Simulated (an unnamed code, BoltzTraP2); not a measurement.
**TlNO2: band edges, effective masses and transport**

Aim: where do the bands of TlNO2 have their extrema, how heavy are electrons and holes, and what Seebeck coefficient follows?

Program: the unnamed code. Level of theory: DFT PBEsol, scalar-relativistic, plane waves, PAW. Results are calculated unless marked as measured.

## 1. Starting point

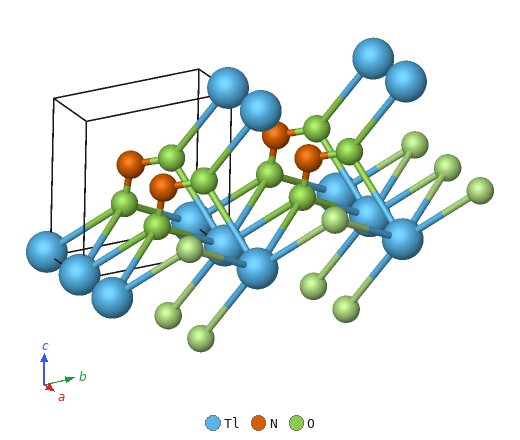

The cell as given, slightly off an axis (thallium blue, nitrogen orange, oxygen green). 2×2×1 cells are drawn. Some periodic images of atoms are drawn too.

## 2. A first look on a coarse mesh

A coarse mesh with broad smearing shows cheaply whether there is a gap and how far the cell is from rest. The later settings follow from it.

The input, input.yaml:

```yaml
crystal:
  lattice:
    - [3.840657, 0.0, 0.0]
    - [0.17404, 4.288925, 0.0]
    - [0.386197, 0.753287, 4.57689]
  atoms:
    - { symbol: Tl, position: [0.984483, 0.978217, 0.028119] }
    - { symbol: "N", position: [0.477942, 0.432384, 0.568638] }
    - { symbol: O, position: [0.392706, 0.414313, 0.313279] }
    - { symbol: O, position: [0.644871, 0.675085, 0.589963] }
kpoints:
  mp_grid: { grid: [6, 4, 4] }
hamiltonian:
  xc: pbesol
scf:
  occupations: { method: gaussian, width: 0.1 }
output:
  forces: true
  stress: true
  eigenvalues: true
```

Launch:

```sh
$ dft run input.yaml --threads 2 --pin off --max-ram 5120MiB --backend cpu --events-out ev --progress --plain --runs-dir out
```

Numbers of over 12 decimals in the logs are rounded to 6 here.

Output:

```text
Engine: dft, x86_64-unknown-linux-gnu
Pseudopotentials: kind: paw
Pseudopotential: Tl, paw, valence charge 13, recommended cutoff 420 eV (normal), Tl.paw
Pseudopotential: N, paw, valence charge 5, recommended cutoff 420 eV (normal), N.paw
Pseudopotential: O, paw, valence charge 6, recommended cutoff 420 eV (normal), O.paw
Functional definition: PBEsol
  exchange = pbesol_x
  correlation = pbesol_c
Crystal: 4 atoms, lattice volume = 75.392 Å³
Basis set: ecut = 420 eV, 1487 PW (Γ), exchange–correlation on 54×60×64 points (8 copies of the dense FFT grid, shifted against one another)
Bands: 19, of which v1, the nominal top of the filled ones, is band 15 counted from 1 (14 counted from 0)
Symmetry: 1 space group operations
Space group: P1 (ITA 1), of the structure as read, at distance tolerance 4.2e-5 Å
k-points: 52 of 96 (time reversal used)
Non-local potential: Tl, projectors of the file, l = 0: 2, l = 1: 2, l = 2: 2, l = 3: 1
Non-local potential: N, projectors of the file, l = 0: 2, l = 1: 2, l = 2: 1
Non-local potential: O, projectors of the file, l = 0: 2, l = 1: 2, l = 2: 1
PAW form: soft (Blöchl's): semilocal exchange-correlation on the pseudo side does not see the compensation charge
PAW frozen core: Tl, regenerated for the run's functional, and the local potential with it (the file was generated under x = pbe(κ = 0.804, μ = 0.219515), c = pbe(β = 0.066725))
PAW frozen core: N, regenerated for the run's functional, and the local potential with it (the file was generated under x = pbe(κ = 0.804, μ = 0.219515), c = pbe(β = 0.066725))
PAW frozen core: O, regenerated for the run's functional, and the local potential with it (the file was generated under x = pbe(κ = 0.804, μ = 0.219515), c = pbe(β = 0.066725))
PAW one-centre angular grid: Tl, 590 points (default); XC on 64 Gauss nodes
PAW one-centre angular grid: N, 110 points (default); XC on 64 Gauss nodes
PAW one-centre angular grid: O, 110 points (default); XC on 64 Gauss nodes
Initial density: superposition of atomic densities (neutral atoms: chi_scale 0, normalization atom), corrected by the library's trained network
Initial wavefunctions: pseudopotential atomic-orbital guess
Functional: x = pbesol(κ = 0.804, μ = 0.123457), c = pbesol(β = 0.046)
SCF iter   1: F=—  HF=-12792.401896 eV  |F-HF|=—  |Δ(HF+E_count)|=         —  Δρ=1.00e-2  dr2=7.27e-2  ethr=1.77e-3  ⟨swp⟩=6.0  Hψ=4586  notcnv=0
preconditioner: auto → Resta (q_TF=auto, 2.340 Å⁻¹)  ε∞=4.7  [insulator: Δε(μ)=1.640 eV  Ē_g=11.826 eV  σ=0.100 eV  W_gap=1.00  n_scr=18 (ndim 8)  ℏωp=22.6 eV  f_vac=0.065  D(μ)=0.00/eV (n_scr^D=0)  ε∞_Penn≈4.7]
SCF iter   2: F=—  HF=-12792.384268 eV  |F-HF|=—  |Δ(HF+E_count)|=   1.76e-2  Δρ=2.43e-3  dr2=4.80e-3  ethr=2.42e-4  ⟨swp⟩=2.8  Hψ=2219  notcnv=0
SCF iter   3: F=—  HF=-12792.383973 eV  |F-HF|=—  |Δ(HF+E_count)|=   2.96e-4  Δρ=1.24e-3  dr2=1.13e-3  ethr=1.60e-5  ⟨swp⟩=2.0  Hψ=1741  notcnv=0
SCF iter   4: F=—  HF=-12792.384033 eV  |F-HF|=—  |Δ(HF+E_count)|=   6.04e-5  Δρ=6.37e-4  dr2=2.73e-4  ethr=3.77e-6  ⟨swp⟩=2.0  Hψ=1576  notcnv=0
SCF iter   5: F=—  HF=-12792.384127 eV  |F-HF|=—  |Δ(HF+E_count)|=   9.42e-5  Δρ=3.68e-4  dr2=9.31e-5  ethr=9.10e-7  ⟨swp⟩=2.0  Hψ=1734  notcnv=0
SCF iter   6: F=—  HF=-12792.384164 eV  |F-HF|=—  |Δ(HF+E_count)|=   3.63e-5  Δρ=1.18e-4  dr2=7.89e-6  ethr=3.10e-7  ⟨swp⟩=2.0  Hψ=1415  notcnv=0
SCF iter   7: F=—  HF=-12792.384170 eV  |F-HF|=—  |Δ(HF+E_count)|=   6.75e-6  Δρ=3.07e-5  dr2=5.91e-7  ethr=2.63e-8  ⟨swp⟩=2.0  Hψ=1681  notcnv=0
SCF iter   8: F=-12792.384171 eV  HF=-12792.384171 eV  |F-HF|=4.87e-8  |Δ(HF+E_count)|=   1.12e-6  Δρ=5.74e-6  dr2=2.48e-8  ethr=3.33e-10  ⟨swp⟩=6.9  Hψ=4839  notcnv=0
SCF 1 converged in 8 iterations: F = -12792.384171 eV  dr2 = 2.48e-8
  greatest PAW one-centre occupation: 0.968 electrons in one spin orbital (limit 2), on the Tl atom at site 0 (counted from 0), in its partial waves of l = 2
SCF converged after 8 iterations
Free energy (F): -12792.384171 eV
Harris-Foulkes:  -12792.384171 eV  (|F-HF|=4.87e-8)
Internal energy: -12792.384171 eV  (E = F + TS)
E sigma→0 (E₀):  -12792.384171 eV
Fermi energy:    4.707521 eV
--- Per-component energies (eV) ---
  E_band       = -154.215275
  E_kinetic    = 802.914868
  E_local      = -2256.367860  (includes V_loc(G=0)·N_el)
  E_nonlocal   = 463.360564
  E_hartree    = 796.558968
  E_xc         = -429.525672
  E_vxc        = -398.550270  (∫ρ·V_xc dr)
  E_paw        = -10440.761448  (= ΣΔE_a)
  E_vpaw       = -358.695570  (= ΣTr[D̂ρ^β])
  E_aug_tail   = 0.004904  (compensation charges beyond the density's cutoff)
  E_ewald      = -1728.705435
  E_core_change = 0.136940  (= ΣΔE_core)
  E_smearing   = -0.000000  (= −TS)
  E_closure    = -0.000000  (closes the sum)
  Σ components = -12792.384171   (vs F -12792.384171, Δ=0.00e0)
--- Forces (eV/Å), atoms counted from 1 ---
  atom   1  Tl    -0.03401555    -0.07415527     0.13136668
  atom   2  N      0.19004131     0.48440862    -0.69834696
  atom   3  O      0.30538665     0.24800177     0.69473219
  atom   4  O     -0.46140758    -0.65828146    -0.12776588
  max |Σ_I F_I| component: 2.63e-5 eV/Å
--- Stress (GPa, compression-positive) ---
       -3.164502      -1.606995      -0.995474
       -1.606996      -3.434238      -0.467242
       -0.995476      -0.467246      -3.971298
  P = ⅓ Tr σ = -3.5233 GPa (-35.233 kbar)
--- Band table (eV; the first three rows and the last of 52) ---
  k-point 0: bands = [... 11 lower, -0.6189, 1.1661, 2.0182, 3.8221, 6.0833, 8.7914, 9.4100, 10.7453]
  k-point 1: bands = [... 11 lower, -0.5569, 1.1262, 2.3039, 3.4200, 6.0366, 7.7878, 9.5167, 10.7612]
  k-point 2: bands = [... 11 lower, -0.4291, 1.0777, 2.6430, 2.9549, 6.0009, 7.0801, 9.6354, 10.8855]
  k-point 51: bands = [... 11 lower, 0.3358, 1.2691, 2.5433, 2.8175, 5.5613, 7.1014, 7.4770, 8.6321]
```

The job ended after 1 s (2 threads of AMD EPYC 9R45, shared host; peak memory 0.44 GiB; 1.9 s of CPU time).

A gap read on the k-mesh alone can miss the band edges.

Numbers from this step:

| Property | Result |
| --- | --- |
| free energy | -12792.3842 eV |
| pressure | -3.523 GPa |
| energy per atom | -3198.0960 eV |
| volume per atom | 18.85 Å³ |
| VBM k | 0, 0.25, 0.25 |
| CBM k | -0.5, -0.5, -0.5 |
| gap on the ground-state mesh | 1.706 eV |
| direct gap on the ground-state mesh | 2.016 eV |

Force by atom:

```
atom  x (eV/Å)  y (eV/Å)  z (eV/Å)   size
 Tl1    -0.034    -0.074     0.131  0.155
  N2     0.190     0.484    -0.698  0.871
  O3     0.305     0.248     0.695  0.798
  O4    -0.461    -0.658    -0.128  0.814
```

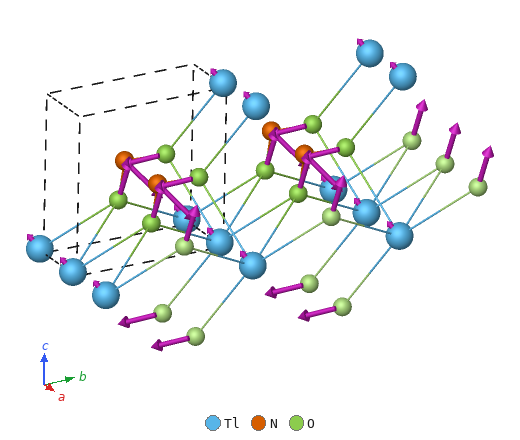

Force as arrows, the longest 0.871 eV/Å. 2×2×1 cells are drawn. Some periodic images of atoms are drawn too.

The cell starts stretched (-3.5 GPa), and the mesh shows a gap of 1.71 eV.

## 3. Rough relaxation

The start is far from rest, so a rough relaxation on the coarse mesh comes first.

input.yaml: that of step 2 with these lines changed.

```diff
@@ -11,3 +11,3 @@
 kpoints:
-  mp_grid: { grid: [6, 4, 4] }
+  mp_grid: { grid: [6, 6, 4] }
 hamiltonian:
@@ -20 +20,6 @@
   eigenvalues: true
+relax:
+  adjacent_minimum: "off"
+  f_tol: 0.05
+  max_steps: 80
+  cell: { stress_tol: 0.5 }
```

Output:

```text
[...]
Crystal: 4 atoms, lattice volume = 75.392 Å³
Basis set: ecut = 420 eV, 1487 PW (Γ), exchange–correlation on 54×60×64 points (8 copies of the dense FFT grid, shifted against one another)
Bands: 19, of which v1, the nominal top of the filled ones, is band 15 counted from 1 (14 counted from 0)
Symmetry: 1 space group operations
[...]
k-points: 76 of 144 (time reversal used)
[...]
SCF iter   1: F=—  HF=-12792.401862 eV  |F-HF|=—  |Δ(HF+E_count)|=         —  Δρ=1.00e-2  dr2=7.26e-2  ethr=1.77e-3  ⟨swp⟩=6.1  Hψ=6710  notcnv=0
[...]
SCF iter   8: F=-12792.384071 eV  HF=-12792.384071 eV  |F-HF|=4.87e-8  |Δ(HF+E_count)|=   1.12e-6  Δρ=5.78e-6  dr2=2.51e-8  ethr=3.33e-10  ⟨swp⟩=6.9  Hψ=7046  notcnv=0
SCF 1 converged in 8 iterations: F = -12792.384071 eV  dr2 = 2.51e-8
[...]
relax step   1: F+E_penalty+E_count = -12792.38407095 eV  Δ(F+E_penalty+E_count) = +0.000e0 eV  max|allowed force component| = 6.983e-1 eV/Å  Δτ_max = 0.0000 Å  P = -3.523 GPa  Ω = 75.392 Å³  (8 SCF iters, dr2 threshold 1.00e-7 eV, accepted)
Crystal: 4 atoms, lattice volume = 68.244 Å³
Basis set: ecut = 420 eV, 1319 PW (Γ), exchange–correlation on 54×60×64 points (8 copies of the dense FFT grid, shifted against one another)
[...]
iter 1 solved again at ethr=5.62e-4 eV; its pass at ethr=3.10e-3 eV (dr2=1.69e-1 eV) is discarded
[...]
SCF iter   8: F=-12792.472535 eV  HF=-12792.472535 eV  |F-HF|=3.71e-7  |Δ(HF+E_count)|=   5.10e-6  Δρ=1.88e-5  dr2=3.00e-7  ethr=1.33e-9  ⟨swp⟩=4.2  Hψ=7210  notcnv=0
SCF 2 converged in 8 iterations: F = -12792.472535 eV  dr2 = 3.00e-7
relax step   2: F+E_penalty+E_count = -12792.47253508 eV  Δ(F+E_penalty+E_count) = -8.846e-2 eV  max|allowed force component| = 4.679e-1 eV/Å  Δτ_max = 0.0816 Å  P = -0.517 GPa  Ω = 68.244 Å³  energy of the carried Pulay correction = +2.275e-2 eV  (8 SCF iters, dr2 threshold 4.00e-7 eV, accepted)
Crystal: 4 atoms, lattice volume = 68.330 Å³
Basis set: ecut = 420 eV, 1317 PW (Γ), exchange–correlation on 54×60×64 points (8 copies of the dense FFT grid, shifted against one another)
[...]
SCF iter   8: F=-12792.480153 eV  HF=-12792.480153 eV  |F-HF|=1.84e-8  |Δ(HF+E_count)|=   3.76e-8  Δρ=7.02e-6  dr2=3.62e-8  ethr=1.33e-9  ⟨swp⟩=5.6  Hψ=6565  notcnv=0
SCF 3 converged in 8 iterations: F = -12792.480153 eV  dr2 = 3.62e-8
relax step   3: F+E_penalty+E_count = -12792.48015257 eV  Δ(F+E_penalty+E_count) = -7.617e-3 eV  max|allowed force component| = 2.769e-1 eV/Å  Δτ_max = 0.0356 Å  P = -0.336 GPa  Ω = 68.330 Å³  energy of the carried Pulay correction = +2.246e-2 eV  (8 SCF iters, dr2 threshold 4.00e-7 eV, accepted)
[... from here on, the SCF cycles and remarks between the steps are left out ...]
relax step   4: F+E_penalty+E_count = -12792.48892459 eV  Δ(F+E_penalty+E_count) = -8.772e-3 eV  max|allowed force component| = 2.407e-1 eV/Å  Δτ_max = 0.0571 Å  P = -0.290 GPa  Ω = 68.344 Å³  energy of the carried Pulay correction = +2.242e-2 eV  (7 SCF iters, dr2 threshold 4.00e-7 eV, accepted)
relax step   5: F+E_penalty+E_count = -12792.49833795 eV  Δ(F+E_penalty+E_count) = -9.413e-3 eV  max|allowed force component| = 5.139e-1 eV/Å  Δτ_max = 0.0871 Å  P = -0.847 GPa  Ω = 67.698 Å³  energy of the carried Pulay correction = +2.458e-2 eV  (8 SCF iters, dr2 threshold 4.00e-7 eV, accepted)
relax step   6: F+E_penalty+E_count = -12792.50396251 eV  Δ(F+E_penalty+E_count) = -5.625e-3 eV  max|allowed force component| = 1.036e-1 eV/Å  Δτ_max = 0.0493 Å  P = +0.097 GPa  Ω = 68.103 Å³  energy of the carried Pulay correction = +2.322e-2 eV  (8 SCF iters, dr2 threshold 4.00e-7 eV, accepted)
relax step   7: F+E_penalty+E_count = -12792.50578804 eV  Δ(F+E_penalty+E_count) = -1.826e-3 eV  max|allowed force component| = 1.235e-1 eV/Å  Δτ_max = 0.0222 Å  P = +0.117 GPa  Ω = 68.105 Å³  energy of the carried Pulay correction = +2.321e-2 eV  (6 SCF iters, dr2 threshold 4.00e-7 eV, accepted)
relax step   8: F+E_penalty+E_count = -12792.49892777 eV  Δ(F+E_penalty+E_count) = +6.860e-3 eV  max|allowed force component| = 1.125e0 eV/Å  Δτ_max = 0.1951 Å  P = -1.605 GPa  Ω = 67.170 Å³  energy of the carried Pulay correction = +2.636e-2 eV  (8 SCF iters, dr2 threshold 4.00e-7 eV, rejected (line search))
relax step   9: F+E_penalty+E_count = -12792.51203080 eV  Δ(F+E_penalty+E_count) = -6.243e-3 eV  max|allowed force component| = 2.313e-1 eV/Å  Δτ_max = 0.0940 Å  P = +0.370 GPa  Ω = 67.810 Å³  energy of the carried Pulay correction = +2.420e-2 eV  (10 SCF iters, accepted)
relax step  10: F+E_penalty+E_count = -12792.51530715 eV  Δ(F+E_penalty+E_count) = -3.276e-3 eV  max|allowed force component| = 2.715e-1 eV/Å  Δτ_max = 0.0967 Å  P = -0.339 GPa  Ω = 68.062 Å³  energy of the carried Pulay correction = +2.336e-2 eV  (8 SCF iters, dr2 threshold 4.00e-7 eV, accepted)
relax step  11: F+E_penalty+E_count = -12792.51540119 eV  Δ(F+E_penalty+E_count) = -9.405e-5 eV  max|allowed force component| = 1.921e-1 eV/Å  Δτ_max = 0.0325 Å  P = -0.364 GPa  Ω = 68.738 Å³  energy of the carried Pulay correction = +2.110e-2 eV  (7 SCF iters, dr2 threshold 4.00e-7 eV, accepted)
relax step  12: F+E_penalty+E_count = -12792.51225354 eV  Δ(F+E_penalty+E_count) = +3.148e-3 eV  max|allowed force component| = 1.334e-1 eV/Å  Δτ_max = 0.0844 Å  P = -0.125 GPa  Ω = 69.547 Å³  energy of the carried Pulay correction = +1.843e-2 eV  (8 SCF iters, dr2 threshold 4.00e-7 eV, rejected (line search))
relax step  13: F+E_penalty+E_count = -12792.51676779 eV  Δ(F+E_penalty+E_count) = -1.367e-3 eV  max|allowed force component| = 2.715e-2 eV/Å  Δτ_max = 0.0422 Å  P = -0.037 GPa  Ω = 68.911 Å³  energy of the carried Pulay correction = +2.053e-2 eV  (9 SCF iters, accepted)
Basis set: ecut = 420 eV, 1359 PW (Γ), exchange–correlation on 48×60×64 points (8 copies of the dense FFT grid, shifted against one another)
[...]
SCF iter   6: F=-12792.509100 eV  HF=-12792.509100 eV  |F-HF|=1.21e-9  |Δ(HF+E_count)|=   3.36e-9  Δρ=1.63e-6  dr2=9.98e-10  ethr=1.33e-11  ⟨swp⟩=4.3  Hψ=5181  notcnv=0
SCF 14 converged in 6 iterations: F = -12792.509100 eV  dr2 = 9.98e-10
relax step  14: F+E_penalty+E_count = -12792.50909977 eV  Δ(F+E_penalty+E_count) = +7.668e-3 eV  max|allowed force component| = 2.892e-2 eV/Å  Δτ_max = 0.0000 Å  P = -0.239 GPa  Ω = 68.911 Å³  stress off target by 4.41e-1 GPa  SCF on the basis re-selected at this cell (its energy is not comparable with the rows above)  (6 SCF iters)
basis re-selected at this cell: Δ(F+E_penalty+E_count) = +7.668e-3 eV, ΔP = -0.202 GPa vs the last step (what re-selecting the basis moved, of the pressure what is left beyond the Pulay correction that the steps carried, after the strain that the cell walked since its last selection, with what the two solves' SCF thresholds leave and, on support functions, any second-order correction that the steps lacked; it is no measure of the basis error at this ecutwfc). The dense FFT grid was sized anew with the basis: this SCF ran on 24×30×32 points, the steps before it on 27×30×32, so part of this shift can come from that change (see relax.cell in the input reference). [rest of the remark cut]
SCF converged after 6 iterations
Free energy (F): -12792.509100 eV
[...]
Internal energy: -12792.509100 eV  (E = F + TS)
E sigma→0 (E₀):  -12792.509100 eV
Fermi energy:    5.345019 eV
[...]
--- Forces (eV/Å), atoms counted from 1 ---
  atom   1  Tl    -0.00112236    -0.00938290     0.01053831
  atom   2  N      0.01202163    -0.01315403     0.02151545
  atom   3  O      0.00542065     0.02891603    -0.00380367
  atom   4  O     -0.01631763    -0.00637686    -0.02825742
  max |Σ_I F_I| component: 7.33e-6 eV/Å
--- Stress (GPa, compression-positive) ---
       -0.352114      -0.009220      -0.108504
       -0.009220      -0.077370      -0.076755
       -0.108505      -0.076756      -0.286074
  P = ⅓ Tr σ = -0.2385 GPa (-2.385 kbar)
--- Band table (eV; the first three rows and the last of 76) ---
  k-point 0: bands = [... 11 lower, 0.1320, 2.2241, 2.3721, 4.6147, 7.1976, 9.6465, 10.6734, 11.9068]
  k-point 1: bands = [... 11 lower, 0.1626, 2.1866, 2.8509, 4.0287, 7.1852, 8.9573, 10.3957, 12.6484]
  k-point 2: bands = [... 11 lower, 0.3377, 2.1356, 3.2747, 3.4807, 7.1812, 8.1926, 10.4926, 12.9187]
  k-point 75: bands = [... 11 lower, 1.2789, 1.6404, 3.0942, 3.5845, 5.9000, 7.6761, 9.6359, 10.4067]
--- Relaxed structure (13 steps of the walk, 11 accepted, 1 SCFs on fresh bases) ---
  F+E_penalty+E_count = -12792.50909977 eV   max|allowed force component| = 2.892e-2 eV/Å   (the final SCF, on the basis selected at the relaxed cell)
  cell:  # Å, volume = 68.9111 Å³
    - [3.484640, 0.027444, -0.067808]
    - [0.188554, 4.437059, 0.038610]
    - [0.274973, 0.826327, 4.460929]
  atoms:
    - { symbol: Tl, position: [0.905073, 0.949540, 0.043460] }
    - { symbol: N, position: [0.531793, 0.435529, 0.562426] }
    - { symbol: O, position: [0.500409, 0.408955, 0.294351] }
    - { symbol: O, position: [0.562727, 0.705976, 0.599762] }
```

Wall time 23 s (2 threads); peak memory 0.51 GiB; 46 s of CPU time.

Step by step:

```
step  energy less that of the first step (eV)  largest force component (eV/Å)  pressure (GPa)  volume (Å³)
   1                                   0.0000                          0.6983           -3.52        75.39
   2                                  -0.0885                          0.4679           -0.52        68.24
   3                                  -0.0961                          0.2769           -0.34        68.33
   4                                  -0.1049                          0.2407           -0.29        68.34
   5                                  -0.1143                          0.5139           -0.85        67.70
   6                                  -0.1199                          0.1036            0.10        68.10
   7                                  -0.1217                          0.1235            0.12        68.11
   8                                  -0.1149                          1.1254           -1.60        67.17
   9                                  -0.1280                          0.2313            0.37        67.81
  10                                  -0.1312                          0.2715           -0.34        68.06
  11                                  -0.1313                          0.1921           -0.36        68.74
  12                                  -0.1282                          0.1334           -0.12        69.55
  13                                  -0.1327                          0.0272           -0.04        68.91
 14*                                  -0.1250                          0.0289           -0.24        68.91
```

Relaxation steps marked * repeat the geometry before them on a plane-wave basis chosen anew for their cell, so energy and pressure can jump there. Relaxation steps 8, 12 were tried and not accepted.

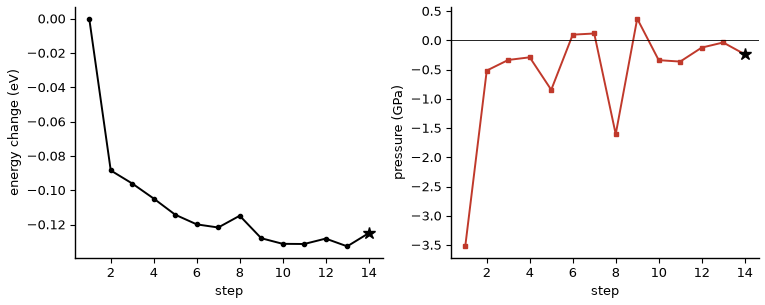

Energy and pressure along the relaxation. Stars mark steps on a basis chosen anew.

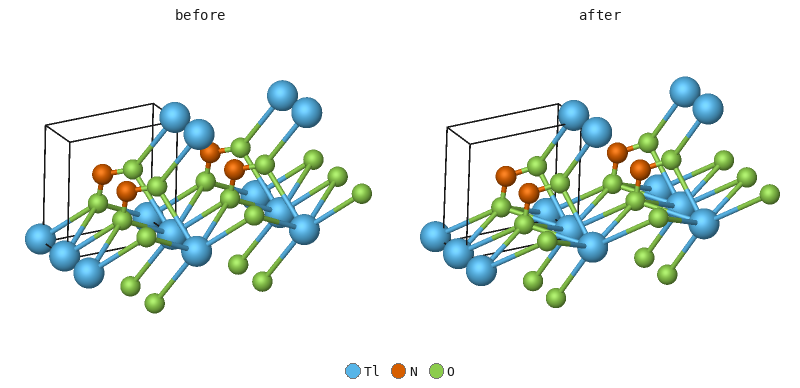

Before and after, at one scale.

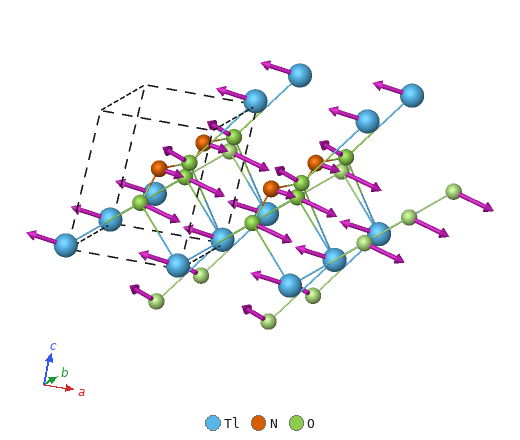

Displacements in the relaxation, exaggerated, measured against the changing cell; the longest in the cell stands for 0.38 Å. 2×2×1 cells are drawn. Some periodic images of atoms are drawn too.

```
     cell as run  before  after  change
           a (Å)   3.841  3.485  -9.2 %
           b (Å)   4.292  4.441  +3.5 %
           c (Å)   4.655  4.545  -2.3 %
           α (°)   80.50  78.89  -2.0 %
           β (°)   85.24  87.55  +2.7 %
           γ (°)   87.68  87.13  -0.6 %
volume (Å³/atom)   18.85  17.23  -8.6 %
```

The atoms that moved most (Å, as changes of fractional coordinates times the final cell):

```
atom      dx      dy      dz  length
  O3   0.369  -0.036  -0.092   0.382
  O4  -0.278   0.143   0.050   0.316
 Tl1  -0.278  -0.117   0.073   0.310
  N2   0.187   0.010  -0.031   0.189
```

The relaxed structure:

```cif
data_structure
_symmetry_space_group_name_H-M 'P 1'
_symmetry_Int_Tables_number 1
_cell_length_a 3.4854
_cell_length_b 4.4412
_cell_length_c 4.5451
_cell_angle_alpha 78.888
_cell_angle_beta 87.546
_cell_angle_gamma 87.126
_cell_volume 68.91
loop_
_atom_site_label
_atom_site_type_symbol
_atom_site_fract_x
_atom_site_fract_y
_atom_site_fract_z
_atom_site_occupancy
Tl1 Tl 0.90507 0.94954 0.04346 1
N2 N 0.53179 0.43553 0.56243 1
O3 O 0.50041 0.40895 0.29435 1
O4 O 0.56273 0.70598 0.59976 1
```

This step gave:

- free energy: -12792.5091 eV
- pressure: -0.2385 GPa
- energy per atom: -3198.1273 eV
- volume per atom: 17.23 Å³
- VBM k: 0, -0.5, -0.5
- gap on the ground-state mesh: 1.110 eV
- direct gap on the ground-state mesh: 1.896 eV

The relaxation ends with a largest force component of 0.029 eV/Å and a pressure of -0.24 GPa.

(Continued in part 2 of 4.)

[Launcher and loader lines and one remark on files are left out of these logs.]

[Logs are printed without paths, hosts, clocks, repeated set-up lines and the standing remarks that a program may print on its own settings, such as how far it seeks lower states.]

[Hosts, paths, dates, database ids (printed as entryN), source tags and the programs' standing remarks are cut or masked in the printed files.]
